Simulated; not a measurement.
# Charge state 0 of V_Al-O_N in AlN (F-43m)

Aim: the structure, spin and electronic states of V_Al-O_N in AlN (F-43m) with charge 0. The model is a cell of 54 host atoms with 1 site emptied and O put on another atom's site.

Main program and level: unnamed code; plane-wave PAW DFT, r2SCAN; relaxation and single points of a defect supercell.

## Step 1: The starting structure

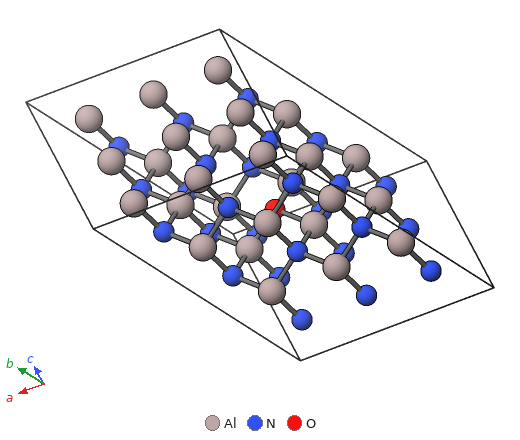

The starting structure, seen from a free direction (aluminium light grey, nitrogen blue, oxygen red).

The cell holds 53 atoms: 26 Al, 26 N and 1 O. Its edges and angles: a = 9.269 Å, b = 9.269 Å, c = 9.269 Å, α = 60.0°, β = 60.0°, γ = 60.0°. It derives from AlN (space group F-43m). Nearest the centre at fractional (0.375, 0.542, 0.708): O30 at 0.95 Å, Al29 at 2.38 Å, N34 at 2.38 Å, Al46 at 2.38 Å, Al25 at 2.38 Å, N18 at 2.38 Å, N35 at 2.38 Å, N28 at 3.23 Å.

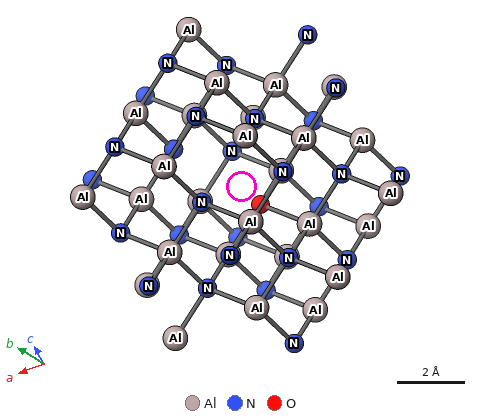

The atoms within 5 Å of the centre. A ring marks the centre wherever it is empty.

As a file:

```xyz
53
Lattice="0.0000 6.5542 6.5542 6.5542 0.0000 6.5542 6.5542 6.5542 0.0000" Properties=species:S:1:pos:R:3 pbc="T T T"
Al    0.0000    0.0000    0.0000
N     1.0924    1.0924    1.0924
Al    2.1847    2.1847    0.0000
N     3.2771    3.2771    1.0924
Al    4.3695    4.3695    0.0000
N     5.4618    5.4618    1.0924
Al    2.1847    0.0000    2.1847
N     3.2771    1.0924    3.2771
Al    4.3695    2.1847    2.1847
N     5.4618    3.2771    3.2771
Al    6.5542    4.3695    2.1847
N     7.6466    5.4618    3.2771
Al    4.3695    0.0000    4.3695
N     5.4618    1.0924    5.4618
Al    6.5542    2.1847    4.3695
N     7.6466    3.2771    5.4618
Al    8.7389    4.3695    4.3695
N     9.8313    5.4618    5.4618
Al    0.0000    2.1847    2.1847
N     1.0924    3.2771    3.2771
Al    2.1847    4.3695    2.1847
N     3.2771    5.4618    3.2771
Al    4.3695    6.5542    2.1847
N     5.4618    7.6466    3.2771
Al    2.1847    2.1847    4.3695
N     3.2771    3.2771    5.4618
Al    4.3695    4.3695    4.3695
N     5.4618    5.4618    5.4618
Al    6.5542    6.5542    4.3695
O     7.6466    7.6466    5.4618
Al    4.3695    2.1847    6.5542
N     5.4618    3.2771    7.6466
Al    6.5542    4.3695    6.5542
N     7.6466    5.4618    7.6466
N     9.8313    7.6466    7.6466
Al    0.0000    4.3695    4.3695
N     1.0924    5.4618    5.4618
Al    2.1847    6.5542    4.3695
N     3.2771    7.6466    5.4618
Al    4.3695    8.7389    4.3695
N     5.4618    9.8313    5.4618
Al    2.1847    4.3695    6.5542
N     3.2771    5.4618    7.6466
Al    4.3695    6.5542    6.5542
N     5.4618    7.6466    7.6466
Al    6.5542    8.7389    6.5542
N     7.6466    9.8313    7.6466
Al    4.3695    4.3695    8.7389
N     5.4618    5.4618    9.8313
Al    6.5542    6.5542    8.7389
N     7.6466    7.6466    9.8313
Al    8.7389    8.7389    8.7389
N     9.8313    9.8313    9.8313
```

Screening for the image-charge correction: ε∞ = 4.64, ε0 = 8.51, computed on the host (DFPT, PBEsol, on the r2SCAN cell), and a cell off the functional's own equilibrium shifts the ionic part.

The cell's shortest repeat is 9.3 Å.

The total moment is held at 2 μB.

## Step 2: Relaxation, r2SCAN

Random displacements of about 0.05 Å break the site symmetry at the start, so that the relaxation can reach a distorted minimum if there is one. Forces are taken at one point at (¼, ¼, ¼). The moment is locked at 2 μB to get this spin state; other moments, where tried, are runs of their own.

Contents of q0_M2.relax/input.yaml:

```yaml
crystal:
  lattice:
    - [0.0, 2.18472995, 2.18472995]
    - [2.18472995, 0.0, 2.18472995]
    - [2.18472995, 2.18472995, 0.0]
  atoms:
    - { symbol: Al, position: [0.0, 0.0, 0.0] }
    - { symbol: "N", position: [0.25, 0.25, 0.25] }
  supercell: [3, 3, 3]
  defects: [{ vacancy: 34 }, { substitution: { at: 29, symbol: O } }]
basis:
  ecutwfc: 500
  xc_grid: 2
hamiltonian:
  xc: r2scan
  pseudopotentials: { kind: paw, paw: { folder: soft_1 } }
kpoints:
  mp_grid: { grid: [1, 1, 1], shift: [0.25, 0.25, 0.25] }
magnetization:
  spin_polarized: true
  initial_magnetization: 2
  spin_locking: { lock_magnetization: hard }
scf:
  occupations: { method: fixed }
  max_iter: 80
output:
  forces: true
  charged_corrections:
    epsilon: 4.64
    static_epsilon: 8.51
    defect_position: [0.375, 0.541667, 0.708333]
relax:
  f_tol: 0.02
  max_steps: 80
  random_displacement: { amplitude: 0.05, seed: 5157 }
checkpoint:
  write: "../q0_M2.relax.run"
  compress: false
  write_wavefunctions: true
  write_every: 100000
```

On the command line:

```bash
dft run input.yaml --threads 4 --pin off --max-ram 7536MiB --backend cpu --events-out ev --progress --plain --runs-dir out
```

Numbers of over 12 decimals in the logs are rounded to 6 here.

What it wrote:

```text
[... repeated set-up lines and file paths are left out, and long positions are rounded to six places ...]
Warning: This run holds its total moment fixed (magnetization.spin_locking.lock_magnetization: hard) and mixes its density by anderson or broyden (scf.mixing.algorithm, typed or taken by auto). [...]
Engine: dft, aarch64-unknown-linux-gnu
Pseudopotentials: kind: paw
Pseudopotential: Al, paw, valence charge 3, recommended cutoff 500 eV (meta_gga), soft_1/Al.paw
Pseudopotential: N, paw, valence charge 5, recommended cutoff 500 eV (meta_gga), soft_1/N.paw
Pseudopotential: O, paw, valence charge 6, recommended cutoff 500 eV (meta_gga), soft_1/O.paw
Functional definition: r2SCAN
  parameter k0 = 0.174
  parameter k1 = 0.065
  parameter a1 = 4.9479
  exchange = r2scan_x(k0 = k0, k1 = k1, a1 = a1)
  correlation = r2scan_c
Crystal: 53 atoms, lattice volume = 563.102 Å³
Basis set: ecut = 500 eV, 14331 PW (Γ), exchange–correlation on 144×144×144 points (8 copies of the dense FFT grid, shifted against one another)
Bands: 161, of which v1, the nominal top of the filled ones, is band 107 counted from 1 (106 counted from 0)
Symmetry: 1 space group operations
k-points: 1
Non-local potential: Al, projectors of the file, l = 0: 2, l = 1: 2, l = 2: 1
Non-local potential: N, projectors of the file, l = 0: 2, l = 1: 2, l = 2: 1
Non-local potential: O, projectors of the file, l = 0: 2, l = 1: 2, l = 2: 1
PAW form: soft (Blöchl's): semilocal exchange-correlation on the pseudo side does not see the compensation charge
PAW frozen core: Al, regenerated for the run's functional (the file was generated under x = pbe(κ = 0.804, μ = 0.219515), c = pbe(β = 0.066725))
PAW frozen core: N, regenerated for the run's functional (the file was generated under x = pbe(κ = 0.804, μ = 0.219515), c = pbe(β = 0.066725))
PAW frozen core: O, regenerated for the run's functional (the file was generated under x = pbe(κ = 0.804, μ = 0.219515), c = pbe(β = 0.066725))
PAW one-centre angular grid: Al, 302 points (default); XC on 160 Gauss nodes
PAW one-centre angular grid: N, 302 points (default); XC on 160 Gauss nodes
PAW one-centre angular grid: O, 302 points (default); XC on 160 Gauss nodes
Initial density: superposition of atomic densities (chi_scale 0.1, normalization cell, long waves kept (reshape's long-wave potential 0.27 eV rms))
Starting moments: Σ|m| = 2 μB on 53 of 53 sites
Initial wavefunctions: pseudopotential atomic-orbital guess
Functional: x = r2scan, c = r2scan; τ floored in thin density (d = 2e-4 eV/Å³)
SCF iter   1: F=—  HF=-24727.933693 eV  |F-HF|=—  |Δ(HF+E_count)|=         —  Δρ=7.29e-2 (↑6.77e-2 ↓7.29e-2)  dr2=1.39e2  dr2_τ=3.69e0  dr2_m=1.07e0  M=2.000 μB ∫|m|=2.032 μB  β_m=1.20  ethr=3.10e-3  ⟨swp⟩=5.0  Hψ=1066  notcnv=0  defer=98
preconditioner: auto → Resta (q_TF=auto, 2.322 Å⁻¹)  ε∞=3.3  [insulator: Δε(μ)=0.201 eV  Ē_g=15.070 eV  n_scr=112 (ndim 8)  ℏωp=22.9 eV  f_vac=0.000  ε∞_Penn≈3.3]
spin=Collinear: Resta preconditioning applied to the charge; magnetization (m = ρ↑ − ρ↓) channel mixes plain (no charge-response kernel on spin).
SCF iter   2: F=—  HF=-24702.384929 eV  |F-HF|=—  |Δ(HF+E_count)|=    2.55e1  Δρ=4.00e-2 (↑3.58e-2 ↓4.00e-2)  dr2=3.54e1  dr2_τ=4.20e-1  dr2_m=8.16e-1  M=2.000 μB ∫|m|=2.265 μB  β_m=1.20  ethr=3.10e-3  ⟨swp⟩=3.0  Hψ=564  notcnv=0  defer=102  κ⁻¹=1.0e0(r=1)
SCF iter   3: F=—  HF=-24698.942861 eV  |F-HF|=—  |Δ(HF+E_count)|=    3.44e0  Δρ=2.09e-2 (↑2.09e-2 ↓2.02e-2)  dr2=7.45e0  dr2_τ=8.96e-2  dr2_m=1.89e-1  M=2.000 μB ∫|m|=2.360 μB  β_m=1.20  ethr=3.10e-3  ⟨swp⟩=2.5  Hψ=503  notcnv=0  defer=102  κ⁻¹=1.7e-1(r=2)
SCF iter   4: F=—  HF=-24699.591304 eV  |F-HF|=—  |Δ(HF+E_count)|=   6.48e-1  Δρ=1.34e-2 (↑1.34e-2 ↓1.32e-2)  dr2=2.25e0  dr2_τ=3.12e-2  dr2_m=7.39e-3  M=2.000 μB ∫|m|=2.325 μB  β_m=1.20  ethr=3.10e-3  ⟨swp⟩=2.0  Hψ=494  notcnv=0  defer=102  κ⁻¹=1.7e-2(r=3)
SCF iter   5: F=—  HF=-24699.789653 eV  |F-HF|=—  |Δ(HF+E_count)|=   1.98e-1  Δρ=6.99e-3 (↑6.70e-3 ↓6.99e-3)  dr2=5.47e-1  dr2_τ=9.41e-3  dr2_m=8.95e-3  M=2.000 μB ∫|m|=2.289 μB  β_m=1.20  ethr=1.05e-3  ⟨swp⟩=2.0  Hψ=230  notcnv=0  defer=104  κ⁻¹=5.5e-3(r=4)
SCF iter   6: F=—  HF=-24699.854041 eV  |F-HF|=—  |Δ(HF+E_count)|=   6.44e-2  Δρ=3.44e-3 (↑2.57e-3 ↓3.44e-3)  dr2=1.80e-1  dr2_τ=1.61e-3  dr2_m=4.06e-3  M=2.000 μB ∫|m|=2.284 μB  β_m=1.20  ethr=2.55e-4  ⟨swp⟩=2.0  Hψ=310  notcnv=0  defer=104  κ⁻¹=7.2e-4(r=5)
SCF iter   7: F=—  HF=-24699.846433 eV  |F-HF|=—  |Δ(HF+E_count)|=   7.61e-3  Δρ=1.53e-3 (↑1.53e-3 ↓1.51e-3)  dr2=2.66e-2  dr2_τ=1.02e-3  dr2_m=2.55e-3  M=2.000 μB ∫|m|=2.285 μB  β_m=1.20  ethr=8.43e-5  ⟨swp⟩=3.0  Hψ=468  notcnv=0  defer=104  κ⁻¹=3.9e-4(r=6)
SCF iter   8: F=—  HF=-24699.858455 eV  |F-HF|=—  |Δ(HF+E_count)|=   1.20e-2  Δρ=1.11e-3 (↑7.19e-4 ↓1.11e-3)  dr2=1.25e-2  dr2_τ=2.81e-4  dr2_m=1.31e-3  M=2.000 μB ∫|m|=2.282 μB  β_m=1.20  ethr=1.24e-5  ⟨swp⟩=2.5  Hψ=460  notcnv=0  defer=104  κ⁻¹=1.0e-4(r=7)
SCF iter   9: F=—  HF=-24699.860502 eV  |F-HF|=—  |Δ(HF+E_count)|=   2.05e-3  Δρ=4.56e-4 (↑4.51e-4 ↓4.56e-4)  dr2=2.59e-3  dr2_τ=4.10e-5  dr2_m=3.79e-5  M=2.000 μB ∫|m|=2.282 μB  β_m=1.20  ethr=5.84e-6  ⟨swp⟩=3.0  Hψ=412  notcnv=0  defer=104  κ⁻¹=9.0e-6(r=8)
SCF iter  10: F=—  HF=-24699.860800 eV  |F-HF|=—  |Δ(HF+E_count)|=   2.98e-4  Δρ=2.06e-4 (↑1.75e-4 ↓2.06e-4)  dr2=4.25e-4  dr2_τ=6.92e-6  dr2_m=2.86e-5  M=2.000 μB ∫|m|=2.284 μB  β_m=1.20  ethr=1.21e-6  ⟨swp⟩=2.0  Hψ=442  notcnv=0  defer=104  κ⁻¹=8.3e-6(r=8)
SCF iter  11: F=—  HF=-24699.860961 eV  |F-HF|=—  |Δ(HF+E_count)|=   1.61e-4  Δρ=9.13e-5 (↑7.83e-5 ↓9.13e-5)  dr2=1.22e-4  dr2_τ=1.71e-6  dr2_m=3.08e-6  M=2.000 μB ∫|m|=2.282 μB  β_m=1.20  ethr=1.99e-7  ⟨swp⟩=2.0  Hψ=436  notcnv=0  defer=104  κ⁻¹=2.9e-5(r=8)
SCF iter  12: F=—  HF=-24699.860994 eV  |F-HF|=—  |Δ(HF+E_count)|=   3.29e-5  Δρ=3.83e-5 (↑2.90e-5 ↓3.83e-5)  dr2=2.03e-5  dr2_τ=3.03e-7  dr2_m=8.86e-7  M=2.000 μB ∫|m|=2.281 μB  β_m=1.20  ethr=5.71e-8  ⟨swp⟩=2.0  Hψ=414  notcnv=0  defer=104  κ⁻¹=1.4e-5(r=8)
SCF iter  13: F=-24699.860992 eV  HF=-24699.860995 eV  |F-HF|=3.13e-6  |Δ(HF+E_count)|=   1.47e-6  Δρ=2.34e-5 (↑1.97e-5 ↓2.34e-5)  dr2=9.14e-6  dr2_τ=1.03e-7  dr2_m=1.16e-7  M=2.000 μB ∫|m|=2.281 μB  ethr=4.67e-9  ⟨swp⟩=3.5  Hψ=749  notcnv=0
SCF 1 converged in 13 iterations: F = -24699.860992 eV  dr2 = 9.14e-6
  greatest PAW one-centre occupation: 0.865 electrons in one spin orbital (limit 2), on the O atom at site 29 (counted from 0), in its partial waves of l = 0
relax step   1: F+E_penalty+E_count = -24699.86099211 eV  Δ(F+E_penalty+E_count) = +0.000e0 eV  max|allowed force component| = 2.376e0 eV/Å  Δτ_max = 0.0000 Å  (13 SCF iters, dr2 threshold 1.00e-5 eV, accepted)
[... the SCF cycles and remarks between the steps are left out from here to the last step ...]
relax step   2: F+E_penalty+E_count = -24701.53058064 eV  Δ(F+E_penalty+E_count) = -1.670e0 eV  max|allowed force component| = 1.074e0 eV/Å  Δτ_max = 0.1902 Å  (9 SCF iters, dr2 threshold 1.00e-4 eV, accepted)
relax step   3: F+E_penalty+E_count = -24702.06204930 eV  Δ(F+E_penalty+E_count) = -5.315e-1 eV  max|allowed force component| = 1.635e-1 eV/Å  Δτ_max = 0.0963 Å  (8 SCF iters, dr2 threshold 7.20e-5 eV, accepted)
relax step   4: F+E_penalty+E_count = -24702.06720273 eV  Δ(F+E_penalty+E_count) = -5.153e-3 eV  max|allowed force component| = 1.292e-1 eV/Å  Δτ_max = 0.0427 Å  (9 SCF iters, dr2 threshold 1.67e-6 eV, accepted)
relax step   5: F+E_penalty+E_count = -24702.07410534 eV  Δ(F+E_penalty+E_count) = -6.903e-3 eV  max|allowed force component| = 1.575e-2 eV/Å  Δτ_max = 0.0165 Å  (9 SCF iters, dr2 threshold 1.04e-6 eV, accepted)
iter 1 solved again at ethr=9.00e-11 eV; its pass at ethr=3.10e-3 eV (dr2=1.93e-7 eV) is discarded
SCF iter   1: F=—  HF=-24702.074105 eV  |F-HF|=—  |Δ(HF+E_count)|=         —  Δρ=4.35e-6 (↑3.57e-6 ↓4.35e-6)  dr2=1.92e-7  dr2_τ=3.25e-9  dr2_m=9.56e-9  M=2.000 μB ∫|m|=2.283 μB  β_m=1.20  ethr=9.00e-11  ⟨swp⟩=1.0  Hψ=760  notcnv=0  defer=98
SCF iter   2: F=—  HF=-24702.074105 eV  |F-HF|=—  |Δ(HF+E_count)|=   6.42e-8  Δρ=2.76e-6 (↑2.62e-6 ↓2.76e-6)  dr2=1.02e-7  dr2_τ=1.33e-9  dr2_m=6.45e-10  M=2.000 μB ∫|m|=2.283 μB  β_m=1.20  ethr=8.99e-11  ⟨swp⟩=2.0  Hψ=393  notcnv=0  defer=98  κ⁻¹=1.0e0(r=1)
SCF iter   3: F=-24702.074105 eV  HF=-24702.074105 eV  |F-HF|=1.28e-8  |Δ(HF+E_count)|=   4.99e-8  Δρ=1.31e-6 (↑1.16e-6 ↓1.31e-6)  dr2=2.31e-8  dr2_τ=4.19e-10  dr2_m=1.02e-9  M=2.000 μB ∫|m|=2.283 μB  ethr=4.67e-11  ⟨swp⟩=3.5  Hψ=759  notcnv=0
SCF 6 converged in 3 iterations: F = -24702.074105 eV  dr2 = 2.31e-8
relax step   6: F+E_penalty+E_count = -24702.07410539 eV  Δ(F+E_penalty+E_count) = -5.359e-8 eV  max|allowed force component| = 1.572e-2 eV/Å  Δτ_max = 0.0000 Å  (3 SCF iters, accepted)
NSCF: frozen V_eff on 1 k-points
the band table was solved once a step of the walk had ended and its energy, with any forces and stress, was formed, with the checks that follow a solve (1942 applications of the Hamiltonian). They found nothing against the state; [...]
iter 1 solved again at ethr=1.08e-11 eV; its pass at ethr=3.10e-3 eV (dr2=2.31e-8 eV) is discarded
SCF iter   1: F=—  HF=-24702.074105 eV  |F-HF|=—  |Δ(HF+E_count)|=         —  Δρ=1.31e-6 (↑1.16e-6 ↓1.31e-6)  dr2=2.31e-8  dr2_τ=4.19e-10  dr2_m=1.02e-9  M=2.000 μB ∫|m|=2.283 μB  β_m=1.20  ethr=1.08e-11  ⟨swp⟩=1.0  Hψ=900  notcnv=0
SCF iter   2: F=-24702.074105 eV  HF=-24702.074105 eV  |F-HF|=4.68e-9  |Δ(HF+E_count)|=   9.57e-9  Δρ=1.02e-6 (↑8.32e-7 ↓1.02e-6)  dr2=1.62e-8  dr2_τ=1.65e-10  dr2_m=3.20e-10  M=2.000 μB ∫|m|=2.283 μB  ethr=1.08e-11  ⟨swp⟩=3.0  Hψ=627  notcnv=0
SCF 7 converged in 2 iterations: F = -24702.074105 eV  dr2 = 1.62e-8
NSCF: frozen V_eff on 1 k-points
the band table was solved once a step of the walk had ended and its energy, with any forces and stress, was formed, with the checks that follow a solve (1294 applications of the Hamiltonian). They found nothing against the state; [...]
SCF converged after 2 iterations
Stability not checked: this state was not tested for a lower state beside it, because the mixer in use, unlike msr1, does not test its closes by its own steps (another_mixer; see scf.mixing.algorithm and scf.lower_state_search)
Magnetization: 2.0000 μB (108.0000 up, 106.0000 down)
Absolute magnetization: 2.2874 μB (∫|ρ↑−ρ↓|, with the PAW one-centre terms)
Spin contamination: 0.0248 ħ² per cell (⟨S²⟩ above its minimum at these occupations)
Per-site moments (μB) at R_I (Å): [(2.932169021464056e-5, 0.779897), (-0.000189903, 0.779167), (2.3311313815701335e-5, 0.779567), [... 50 left out ...]
Free energy (F): -24702.074105 eV
Harris-Foulkes:  -24702.074105 eV  (|F-HF|=4.68e-9)
Internal energy: -24702.074105 eV  (E = F + TS)
E sigma→0 (E₀):  -24702.074105 eV
Fermi energy:    7.064256 (↑ 6.494662, ↓ 7.064256) eV
--- Per-component energies (eV) ---
  E_band       = 220.275201
  E_kinetic    = 4272.992481
  E_local      = -6051.923223  (includes V_loc(G=0)·N_el)
  E_nonlocal   = 1187.160389
  E_hartree    = 2244.924609
  E_xc         = -2571.089258
  E_vxc        = -3161.870425  (∫ρ·V_xc dr)
  E_paw        = -15895.462071  (= ΣΔE_a)
  E_vpaw       = -686.042071  (= ΣTr[D̂ρ^β])
  E_aug_tail   = 0.000032  (compensation charges beyond the density's cutoff)
  E_vtau       = 170.109121  (kinetic-family band-sum trace: ∫τ·v_τ [+ j·A + Jᵃ·Aᵃ] dr)
  E_ewald      = -7886.313627
  E_core_change = -2.363437  (= ΣΔE_core)
  E_smearing   = -0.000000  (= −TS)
  E_closure    = 0.000000  (closes the sum)
  Σ components = -24702.074105   (vs F -24702.074105, Δ=0.00e0)
--- Forces (eV/Å), atoms counted from 1 ---
  atom   1  Al     0.00066093    -0.00236283     0.00323282
  atom   2  N      0.00123130    -0.00290714    -0.00074821
  [... 10 atoms left out ...]
  atom  13  Al    -0.00453545    -0.00745727    -0.00093199
  [... 4 atoms left out ...]
  atom  18  N      0.00191567    -0.00086605    -0.00751991
  [... 6 atoms left out ...]
  atom  25  Al    -0.00468770     0.00380626    -0.00916799
  [... 3 atoms left out ...]
  atom  29  Al    -0.00162146    -0.00007697    -0.00155085
  atom  30  O      0.00153010     0.00509919    -0.00225995
  atom  31  Al     0.00730944     0.00544408    -0.00623050
  [... 2 atoms left out ...]
  atom  34  N     -0.00334076     0.00114353    -0.00085866
  atom  35  N      0.00638045     0.01050804     0.00233386
  [... 10 atoms left out ...]
  atom  46  Al    -0.00709896     0.00124659    -0.00163968
  [... 5 atoms left out ...]
  atom  52  Al    -0.00700328     0.00326031     0.00748353
  [... 1 atom left out ...]
  max |Σ_I F_I| component: 1.27e-2 eV/Å
--- Band table (eV) ---
  k-point 0 ↑: bands = ["-12.6060", "-9.2271", "-8.5276", "-8.1637", [... 153 left out ...] "17.6818", "17.7298", "18.2245", "18.5668"]
  k-point 0 ↓: bands = ["-12.6042", "-9.1678", "-8.4586", "-8.1168", [... 153 left out ...] "17.7345", "17.8090", "18.2612", "18.5712"]
--- Relaxed structure (6 steps of the walk, 6 accepted, 0 SCFs on fresh bases) ---
  F+E_penalty+E_count = -24702.07410539 eV   max|allowed force component| = 1.572e-2 eV/Å
  atoms:
    - { symbol: Al, position: [-0.000104, 0.000338, -0.000220] }
    - { symbol: N, position: [0.083420, 0.083723, 0.083669] }
    [... 10 atoms left out ...]
    - { symbol: Al, position: [0.001731, 0.666216, 0.001037] }
    [... 4 atoms left out ...]
    - { symbol: N, position: [0.056297, 0.760671, 0.758976] }
    [... 6 atoms left out ...]
    - { symbol: Al, position: [0.333667, 0.332623, 0.000105] }
    [... 3 atoms left out ...]
    - { symbol: Al, position: [0.333598, 0.332725, 0.667204] }
    - { symbol: O, position: [0.427161, 0.385533, 0.760703] }
    - { symbol: Al, position: [0.331141, 0.666274, 0.001966] }
    [... 2 atoms left out ...]
    - { symbol: N, position: [0.425515, 0.760807, 0.389513] }
    - { symbol: N, position: [0.425990, 0.761780, 0.759532] }
    [... 10 atoms left out ...]
    - { symbol: Al, position: [0.666555, 0.332540, 0.667312] }
    [... 5 atoms left out ...]
    - { symbol: Al, position: [0.668420, 0.666231, 0.664759] }
    [... 1 atom left out ...]
```

Elapsed: 2 min, on 4 threads of Arm Neoverse V1, shared host; peak memory 1.8 GiB.

(Continued in part 2 of 2.)

[Logs are printed without paths, hosts, clocks, repeated set-up lines and the standing remarks that a program may print on its own settings, such as how far it seeks lower states.]

[Hosts, paths, dates, database ids (printed as entryN), source tags and the programs' standing remarks are cut or masked in the printed files.]

[A defect's name tells the site on which it was built; relaxed atoms can leave that site.]

[For some hosts the program warned that the k-mesh of the response run may be too coarse for force constants and the static dielectric constant; such warnings are not shown here.]
